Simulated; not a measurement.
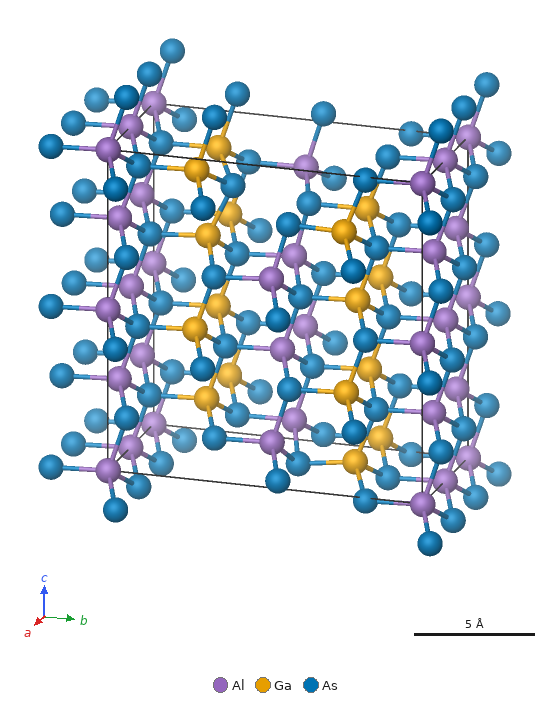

Fig. 1: The input geometry (ball-and-stick view of the cell of the calculation, seen slightly off an axis; bonded neighbours outside the cell are drawn too).

Single-point calculation of Al$_{15}$Ga$_{16}$As$_{32}$ (part 1 of 2)

The run: single-point calculation of Al$_{15}$Ga$_{16}$As$_{32}$ (defect cell, 63 atoms in the cell). Method and program: DFT PBE, scalar-relativistic, plane waves, PAW, spin-polarised.

The structure derives from a Materials Project entry.

## Input file
```yaml
crystal:
  lattice:
    - [-8.022645, 0.0, 1.0e-06]
    - [2.005661, 1.157969, -13.091757]
    - [1.0e-06, -13.895629, 1.0e-06]
  atoms:
    - { symbol: Al, position: [0.1255364724, 0.5031129199, 0.8715849101] }
    - { symbol: Al, position: [0.3755950664, 0.5026699988, 0.6312606565] }
    - { symbol: Al, position: [0.2500747642, -0.0010675304, 0.7506193867] }
    - { symbol: Al, position: [0.8746762106, 0.502006599, 0.6307088318] }
    - { symbol: Al, position: [0.749495009, 0.0004202297, 0.7504268151] }
    - { symbol: Al, position: [0.1249228851, 0.5003571973, 0.3744882567] }
    - { symbol: Al, position: [-0.0001028585, 0.0003923965, 0.5005625126] }
    - { symbol: Al, position: [0.6251806845, 0.5008767022, 0.3750726593] }
    - { symbol: Al, position: [0.4998184224, 0.0018142692, 0.5013034691] }
    - { symbol: Al, position: [0.8663067197, 0.5026855282, 0.1206716432] }
    - { symbol: Al, position: [0.7494329547, -0.0008191524, 0.2487212419] }
    - { symbol: Al, position: [0.3843615836, 0.5031615875, 0.1206826482] }
    - { symbol: Al, position: [0.249990155, 0.0004581123, 0.2499076267] }
    - { symbol: Al, position: [0.4998268931, -0.0002550932, -0.0008832403] }
    - { symbol: Al, position: [-0.0005401846, 0.0012166421, -0.0010511955] }
    - { symbol: Ga, position: [0.804275393, 0.2541675901, 0.9349529515] }
    - { symbol: Ga, position: [0.3234142598, 0.2538637665, 0.934949957] }
    - { symbol: Ga, position: [0.5635664103, 0.2549017696, 0.695590543] }
    - { symbol: Ga, position: [0.4367183246, 0.7413125558, 0.8120101498] }
    - { symbol: Ga, position: [0.0633559979, 0.2506941789, 0.6894075066] }
    - { symbol: Ga, position: [0.9345569817, 0.7414692604, 0.8117612684] }
    - { symbol: Ga, position: [0.3134433013, 0.2504425814, 0.439073181] }
    - { symbol: Ga, position: [0.1871849669, 0.7489787822, 0.5630610343] }
    - { symbol: Ga, position: [0.8121098356, 0.2497102433, 0.4384685776] }
    - { symbol: Ga, position: [0.6873205919, 0.7489113514, 0.5636059406] }
    - { symbol: Ga, position: [0.0629831171, 0.2504007102, 0.1870689032] }
    - { symbol: Ga, position: [0.9373879391, 0.7492018209, 0.3121339945] }
    - { symbol: Ga, position: [0.5631316595, 0.2505864877, 0.1865629968] }
    - { symbol: Ga, position: [0.4379488668, 0.7499690312, 0.3122077162] }
    - { symbol: Ga, position: [0.6852123292, 0.7404885985, 0.0591437834] }
    - { symbol: Ga, position: [0.186819966, 0.7487063031, 0.0608807481] }
    - { symbol: As, position: [0.9515861511, 0.812445552, 0.9829385626] }
    - { symbol: As, position: [0.4544646926, 0.8116062074, 0.9833991128] }
    - { symbol: As, position: [0.7032353927, 0.8123406403, 0.7355446021] }
    - { symbol: As, position: [0.584790795, 0.3371587101, 0.8629040947] }
    - { symbol: As, position: [0.2033159214, 0.8099983691, 0.7352975411] }
    - { symbol: As, position: [0.0789633664, 0.314107208, 0.8611627127] }
    - { symbol: As, position: [0.4539606057, 0.8137446721, 0.4850770036] }
    - { symbol: As, position: [0.3298272236, 0.3142065264, 0.6110542495] }
    - { symbol: As, position: [0.9530356844, 0.8129393096, 0.4843926792] }
    - { symbol: As, position: [0.8277646861, 0.313080628, 0.6108759577] }
    - { symbol: As, position: [0.203453632, 0.8131114637, 0.2336164645] }
    - { symbol: As, position: [0.0787059305, 0.3129197446, 0.3599430246] }
    - { symbol: As, position: [0.7033848237, 0.8109912114, 0.232119849] }
    - { symbol: As, position: [0.578688658, 0.3131299279, 0.3594770368] }
    - { symbol: As, position: [0.8294389487, 0.3142501641, 0.1087354174] }
    - { symbol: As, position: [0.3289303853, 0.3144726226, 0.1087780861] }
    - { symbol: As, position: [0.7642885751, 0.0638291257, 0.9215087575] }
    - { symbol: As, position: [0.2665593745, 0.0633030026, 0.9215943988] }
    - { symbol: As, position: [0.5155908058, 0.0640624227, 0.6736141876] }
    - { symbol: As, position: [0.4129120358, 0.5546972048, 0.8051610342] }
    - { symbol: As, position: [0.0155055399, 0.0615521756, 0.6722695076] }
    - { symbol: As, position: [0.8644160566, 0.5546100731, 0.8045875571] }
    - { symbol: As, position: [0.2650764553, 0.0622230044, 0.421894545] }
    - { symbol: As, position: [0.14011018, 0.5616019517, 0.5480783541] }
    - { symbol: As, position: [0.7649570715, 0.0611379393, 0.4213396301] }
    - { symbol: As, position: [0.6396395697, 0.5608751518, 0.54763496] }
    - { symbol: As, position: [0.0153165681, 0.0619960889, 0.1712955573] }
    - { symbol: As, position: [0.8896084126, 0.5615550667, 0.2953187015] }
    - { symbol: As, position: [0.5151566756, 0.0618527434, 0.1712343113] }
    - { symbol: As, position: [0.3912069063, 0.5621260893, 0.2956696605] }
    - { symbol: As, position: [0.6382014965, 0.5530536246, 0.0264711305] }
    - { symbol: As, position: [0.1395360987, 0.5606901351, 0.0460475313] }
magnetization:
  spin_polarized: true
basis:
  ecutwfc: 420
  fft_grid_basis: typed
kpoints:
  mp_grid: { grid: [2, 1, 1] }
hamiltonian:
  xc: pbe
  pseudopotentials: { kind: paw }
scf:
  occupations: { method: gaussian, width: 0.05 }
  n_extra_bands: 23
output:
  forces: true
  stress: false
  eigenvalues: true
  bader: false
  write_density: false
  volumetric_format: npy
  populations: true
  band_densities:
    - { e_range: [-0.25, 0.25] }
    - { e_range: [-1.2, 0.0] }
    - { e_range: [0.0, 1.2] }
  dos:
    e_range: [-30, 8]
    de: 0.02
    method: { smearing: { sigma: 0.03, scheme: gaussian } }
    projected: { site_lists: { Al: [Al], As: [As], Ga: [Ga] } }
checkpoint:
  read: start.run
  write: ck
  compress: false
  write_wavefunctions: false
  write_every: 100000
```

Launched with:
```bash
dft run input.yaml --threads 8 --pin off --max-ram 16384MiB --backend cpu --events-out ev --progress --plain --runs-dir out
```

## Output
```
Warning: checkpoint.read: spin seed differs: saved 5d8df290106a…, current 4c33a39904eb…; the loaded state replaces the seed-built initial guess (but the starting_ns of a DFT+U solve that opens without the state's occupation matrices), so the run may converge into the producing seed's basin, or, where the symmetry group that follows from this deck's starting moments and starting_ns does not hold the saved magnetisation, lose that magnetisation at its first build. Where atoms have moved since the state was saved, this difference can also decide whether moments are moved with them. A self-consistent run of this deck without the state starts from its starting moments and, under a DFT+U term, its starting_ns
scf.n_extra_bands = 23 over 367 filled bands (N_el = 733.0): the run solves 390 bands
Engine: dft, aarch64-unknown-linux-gnu
Pseudopotentials: kind: paw
Pseudopotential: Al, paw, valence charge 3, recommended cutoff 420 eV (normal), Al.paw
Pseudopotential: Ga, paw, valence charge 13, recommended cutoff 420 eV (normal), Ga.paw
Pseudopotential: As, paw, valence charge 15, recommended cutoff 420 eV (normal), As.paw
Functional definition: PBE
  parameter kappa = 0.804
  parameter beta = 0.06672455060314922
  exchange = pbe_x(kappa = kappa, mu = beta*pi^2/3)
  correlation = pbe_c(beta = beta)
Crystal: 63 atoms, lattice volume = 1459.465 Å³
Basis set: ecut = 420 eV, 28541 PW (Γ), exchange–correlation on 108×180×192 points (8 copies of the dense FFT grid, shifted against one another)
Bands: 390, of which v1, the nominal top of the filled ones, is band 367 counted from 1 (366 counted from 0)
Symmetry: 1 space group operations
Space group: P1 (ITA 1), of the structure as read, at distance tolerance 1.1e-4 Å
k-points: 2
Non-local potential: Al, projectors of the file, l = 0: 2, l = 1: 2, l = 2: 1
Non-local potential: Ga, projectors of the file, l = 0: 2, l = 1: 2, l = 2: 3, l = 3: 1
Non-local potential: As, projectors of the file, l = 0: 2, l = 1: 2, l = 2: 3, l = 3: 1
PAW form: soft (Blöchl's): semilocal exchange-correlation on the pseudo side does not see the compensation charge
PAW one-centre angular grid: Al, 110 points (default); XC on 64 Gauss nodes
PAW one-centre angular grid: Ga, 590 points (default); XC on 64 Gauss nodes
PAW one-centre angular grid: As, 590 points (default); XC on 64 Gauss nodes
Initial density: read from a saved state, or passed on in memory by an earlier SCF of this step, an earlier step, the calling program or the single point that the run made first
Stability of the state it starts from, as read at its close in the collinear treatment: not read negative (Ritz values of 1 − χ₀K, real part plus size of imaginary part, from 0.015 to 0.026, by its mixing steps under no symmetry); its run was given moments
Initial wavefunctions: pseudopotential atomic-orbital guess
Functional: x = pbe(κ = 0.804, μ = 0.2195149727645171), c = pbe(β = 0.06672455060314922)
iter 1 solved again at ethr=9.56e-8 eV; its pass at ethr=3.10e-3 eV (dr2=7.01e-4 eV) is discarded
SCF iter   1: F=—  HF=-224009.076917 eV  |F-HF|=—  |Δ(HF+E_count)|=         —  Δρ=8.04e-7 (↑7.96e-7 ↓8.04e-7)  dr2=4.74e-8  dr2_m=2.63e-10  M=0.003 μB ∫|m|=0.004 μB  β_m=0.30  ethr=9.56e-8  ⟨swp⟩=3.0  Hψ=9376  notcnv=0
eigensolver tolerance schedule: the retry pair's looser diagonalisation over-reported the residual by 14789.23 of it (diagonalisation noise at 0.84 of the residual, at the tolerance the schedule requests for it); recorded, not acted on — ethr = c·dr2/N_el stays at c = 1.0e-1
preconditioner: auto → Resta (q_TF=auto, 2.432 Å⁻¹)  ε∞=4.3  [insulator: Δε(μ)=0.062 eV  Ē_g=10.925 eV  σ=0.050 eV  W_gap=0.62  n_scr=358 (ndim 8)  ℏωp=19.8 eV  f_vac=0.032  D(μ)=16.28/eV (n_scr^D=70)  ε∞_Penn≈4.3]
spin=Collinear: Resta preconditioning applied to the charge; magnetization (m = ρ↑ − ρ↓) channel mixes plain (no charge-response kernel on spin).
SCF iter   2: F=—  HF=-224009.077149 eV  |F-HF|=—  |Δ(HF+E_count)|=   2.32e-4  Δρ=3.25e-7 (↑2.84e-7 ↓3.25e-7)  dr2=1.20e-8  dr2_m=2.16e-10  M=0.003 μB ∫|m|=0.004 μB  β_m=0.30  ethr=6.46e-12  ⟨swp⟩=6.5  Hψ=6618  notcnv=0
SCF iter   3: F=-224009.077149 eV  HF=-224009.077149 eV  |F-HF|=5.53e-10  |Δ(HF+E_count)|=  3.20e-10  Δρ=2.67e-7 (↑2.15e-7 ↓2.67e-7)  dr2=6.31e-9  dr2_m=1.83e-10  M=0.003 μB ∫|m|=0.004 μB  ethr=1.64e-12  ⟨swp⟩=1.0  Hψ=3744  notcnv=0
SCF 1 converged in 3 iterations: F = -224009.077149 eV  dr2 = 6.31e-9
  greatest PAW one-centre occupation: 0.999 electrons in one spin orbital (limit 2), on the As atom at site 34 (counted from 0), in its partial waves of l = 2
NSCF: frozen V_eff on 2 k-points
SCF converged after 3 iterations
Magnetization: 0.0032 μB (366.5016 up, 366.4984 down)
Absolute magnetization: 0.0035 μB (∫|ρ↑−ρ↓|, with the PAW one-centre terms)
Spin contamination: 0.0000 ħ² per cell (⟨S²⟩ above its minimum at these occupations)
Per-site moments (μB) at R_I (Å): [(-1.1283258056755526e-7, 1.0210070567049987), (2.486630125974989e-6, 1.0149255300557132), (2.396093932370217e-6, 1.0109211682708297), (3.0931215263856973e-6, 1.0151779221247768), (5.675504294011697e-6, 1.0101611299412192), (2.6857398437684204e-6, 1.0122487496764572), (-2.4456472617933186e-7, 1.0105032937903602), (2.1044203370541856e-6, 1.011991114530941), (7.1565465027252545e-6, 1.0120935760299907), (3.056028871415796e-6, 1.0132059961400028), (7.580342192488711e-6, 1.0116745540484087), (5.574986342533895e-6, 1.014171843937514), (7.669432960286769e-7, 1.0117453755446832), (6.7649059849700585e-6, 1.0108406299460024), (1.2320014730434785e-5, 1.0134761711066604), (2.2330745886207512e-5, 1.0187125399575414), (1.584286249894252e-5, 1.0203193586004085), (3.4253371315299734e-5, 1.0209173281257122), (1.6273204779197527e-5, 1.0118507451648588), (1.8403575598667083e-7, 1.0137925228989222), (1.362286755235667e-5, 1.0132225840519302), (4.195757455059684e-6, 1.0154951315945004), (-5.714296821457027e-7, 1.011907169721051), (6.337257625161952e-6, 1.0154698216320273), (2.0925175455499542e-6, 1.0148043473012842), (4.87569545460269e-6, 1.0151845685534606), (2.5689466086195495e-7, 1.0133846455617586), (4.889102305982845e-6, 1.0155754727362813), (4.928788231318728e-6, 1.014430487544028), (3.323520189701595e-5, 1.0169231774309502), (4.331507702262517e-6, 1.0153647398544976), (3.4444879458023175e-5, 1.0183845885726521), (4.689999251121276e-5, 1.016029855881587), (4.453789356562477e-5, 1.0148043473012842), (0.00040577572602222014, 1.0187125399575414), (3.329545287543804e-5, 1.0131926308033965), (2.5972882487082367e-6, 1.0137925228989222), (3.3889334093195634e-5, 1.015653792183773), (1.2170489364108327e-5, 1.0154951315945004), (5.32158336617859e-6, 1.0123170938420734), (2.1206536630761756e-5, 1.0172533468069642), (1.8024908066443076e-7, 1.0117453755446832), (-1.2410476766747702e-6, 1.0122487496764572), (5.6840563609108546e-5, 1.015438176651676), (1.3424029662268378e-5, 1.0138993306762074), (1.06926182604302e-5, 1.0151845685534606), (7.877033220394249e-6, 1.0155754727362813), (7.904086171023595e-5, 1.0101611299412192), (5.9256125954195915e-5, 1.0109211682708297), (9.180990143258618e-5, 1.0115024747455652), (8.045115541552696e-5, 1.0118507451648588), (9.545461576044797e-6, 1.0105032937903602), (5.347360123639392e-5, 1.0132225840519302), (5.261032217208872e-6, 1.0120935760299907), (1.1532314200877351e-5, 1.011907169721051), (2.5237573249270033e-5, 1.0127528110465005), (2.3351451640727764e-5, 1.013641329907281), (7.3213666670574545e-6, 1.0124387821145384), (1.8148707592666745e-5, 1.011991114530941), (1.7769262394211785e-5, 1.0116745540484087), (3.0264825124143507e-5, 1.0122359709209636), (0.0001949582824273725, 1.0132059961400028), (7.70690001001711e-6, 1.0153647398544976)]
Free energy (F): -224009.077149 eV
Harris-Foulkes:  -224009.077149 eV  (|F-HF|=5.53e-10)
Internal energy: -224009.056796 eV  (E = F + TS)
E sigma→0 (E₀):  -224009.066972 eV
Entropy (-TS):   -0.020353 eV (-0.323 meV/atom)
Fermi energy:    7.165374 eV
--- Per-component energies (eV) ---
  E_band       = -9539.668919
  E_kinetic    = 5494.552731
  E_local      = -102151.805325  (includes V_loc(G=0)·N_el)
  E_nonlocal   = -14500.720559
  E_hartree    = 52370.409300
  E_xc         = -4228.771676
  E_vxc        = -3889.112142  (∫ρ·V_xc dr)
  E_paw        = -97572.772741  (= ΣΔE_a)
  E_vpaw       = 766.602809  (= ΣTr[D̂ρ^β])
  E_aug_tail   = -0.001862  (compensation charges beyond the density's cutoff)
  E_ewald      = -63419.946664
  E_smearing   = -0.020353  (= −TS)
  E_closure    = -0.000000  (closes the sum)
  Σ components = -224009.077149   (vs F -224009.077149, Δ=0.00e0)
--- Forces (eV/Å), atoms counted from 1 ---
  atom   1  Al    -0.00612801     0.01143498    -0.01039271
  atom   2  Al    -0.00159221    -0.00693996    -0.00213438
  atom   3  Al     0.00239615     0.00075688    -0.00334456
  atom   4  Al    -0.00067413     0.00153950    -0.00020980
  atom   5  Al    -0.00068592     0.00199780     0.00059668
  atom   6  Al    -0.00103992     0.00184282     0.00312439
  atom   7  Al     0.00202908    -0.00231910    -0.00447354
  atom   8  Al     0.00084537    -0.00520813    -0.00320330
  atom   9  Al    -0.00217368    -0.00728222    -0.00381194
  atom  10  Al    -0.00581403    -0.00736268    -0.00461583
  atom  11  Al     0.00266735    -0.00601620    -0.00431619
  atom  12  Al    -0.00110986    -0.00565444    -0.01068069
  atom  13  Al    -0.00100357     0.00006944    -0.00108952
  atom  14  Al    -0.00053658    -0.00339169     0.00813732
  atom  15  Al     0.00013109     0.00089099    -0.00970971
  atom  16  Ga     0.01980553     0.01621098     0.01434013
  atom  17  Ga    -0.01656715     0.01243817     0.00120532
  atom  18  Ga    -0.00172262    -0.02486426     0.00636964
  atom  19  Ga     0.00421365     0.00131341     0.00458271
  atom  20  Ga     0.00068892     0.00003511    -0.01759613
  atom  21  Ga    -0.00594489     0.00106194    -0.00562444
  atom  22  Ga    -0.00362619    -0.00576535    -0.00402248
  atom  23  Ga    -0.00191460     0.00606226    -0.00765622
  atom  24  Ga     0.00387697    -0.00817948    -0.00623215
  atom  25  Ga     0.00013017    -0.00585803    -0.00096870
  atom  26  Ga    -0.00002658     0.00610578    -0.00246974
  atom  27  Ga    -0.00290465    -0.00513353    -0.00749593
  atom  28  Ga     0.00158887    -0.00227364    -0.00931613
  atom  29  Ga     0.00294931    -0.01206679    -0.00932051
  atom  30  Ga    -0.00300338    -0.01375269    -0.00619886
  atom  31  Ga     0.00146809     0.00559390    -0.00301816
  atom  32  As    -0.00236636     0.00035892     0.00666183
  atom  33  As     0.00014588    -0.00209331     0.00203982
  atom  34  As     0.00089799     0.00087136     0.01158832
  atom  35  As     0.00210955    -0.00021620    -0.00366889
  atom  36  As     0.00422393    -0.00787284     0.00608992
  atom  37  As    -0.00476127     0.00365646     0.00439125
  atom  38  As     0.00258094     0.00822344     0.00846182
  atom  39  As     0.00660007     0.00191697     0.00891935
  atom  40  As    -0.00282835     0.00485032     0.00788554
  atom  41  As    -0.00806874     0.01063020     0.00340679
  atom  42  As     0.00066975     0.00098879     0.00661781
  atom  43  As     0.00103326     0.00026937    -0.00346408
  atom  44  As     0.00031480     0.01327521     0.00610686
  atom  45  As    -0.00101873     0.00056280     0.00306281
  atom  46  As    -0.00017838    -0.00652939     0.00100035
  atom  47  As    -0.00169592    -0.00609568     0.00868560
  atom  48  As    -0.00294863    -0.00410883    -0.00556377
  atom  49  As     0.00136112    -0.00145904    -0.00232512
  atom  50  As     0.00638515     0.00482219     0.00389784
  atom  51  As     0.00445038     0.00815081    -0.00748994
  atom  52  As    -0.00444779     0.00169224     0.00667592
  atom  53  As     0.00211003    -0.00832616     0.00196984
  atom  54  As     0.00058289    -0.00095822    -0.00106083
  atom  55  As     0.00184911    -0.00340808     0.00860193
  atom  56  As    -0.00186474     0.00565454     0.00098204
  atom  57  As    -0.00276820    -0.00233695     0.00085685
  atom  58  As    -0.00194674     0.00272388     0.00249187
  atom  59  As     0.00137224     0.00554743     0.00521658
  atom  60  As     0.00154475     0.00326213     0.00150905
```

Time and hardware: the run behind this (63 atoms in its input, 3 SCF iterations) needed 5.3 min of wall time on 8 threads of Arm Neoverse N1, with a peak memory of 12 GiB. The host was shared, so the time is rough. The program was a development build.
